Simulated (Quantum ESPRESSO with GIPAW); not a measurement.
# ⁸⁹Y powder pattern of YOF at rest

YOF (space group P4/nmm, No. 129). The magnetic shielding tensors come from a GIPAW calculation (PBEsol, Quantum ESPRESSO), after the atoms had been relaxed in the given cell. The plot shows what the Y site would give in a powder that doesn't spin, from the shielding tensor alone; couplings to other nuclei are left out, and 1.6 ppm of broadening is added. No reference line is used, so all values count from the isotropic shift.

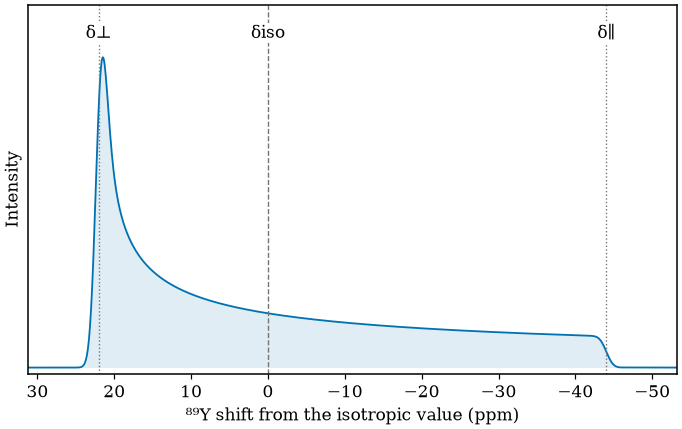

Each Y atom has four F and four O at 2.23 to 2.48 Å. Two of the three principal shifts coincide, so the pattern has one high edge at δ⊥ = 22.0 ppm, where the field lies across the unique axis, and runs out at δ∥ = −44.0 ppm, where it lies along it. Far more crystallites have the axis across the field than along it, which is why the edge at δ⊥ is the high one. The span is 66.0 ppm. Fast spinning at the magic angle would gather all this into one line at zero, the mean of the three. NMR of YOF has been measured on another structure (R3̄m).

Measured cost of this study's runs, whether or not they are used above (PBEsol, YOF, 6 atoms, k-mesh 5×5×4, cutoff 55 Ry), all on 4 MPI ranks of Arm Neoverse V1, shared host:

| program | run | wall time |
| --- | --- | --- |
| Quantum ESPRESSO's pw.x | SCF | 48 s |
| Quantum ESPRESSO's gipaw.x | NMR shieldings | 2.7 min |

Each time is that of one step. Some steps read the files of earlier runs, which need not all be listed here.

[This study's Quantum ESPRESSO runs used a patched development version (8.0dev).]
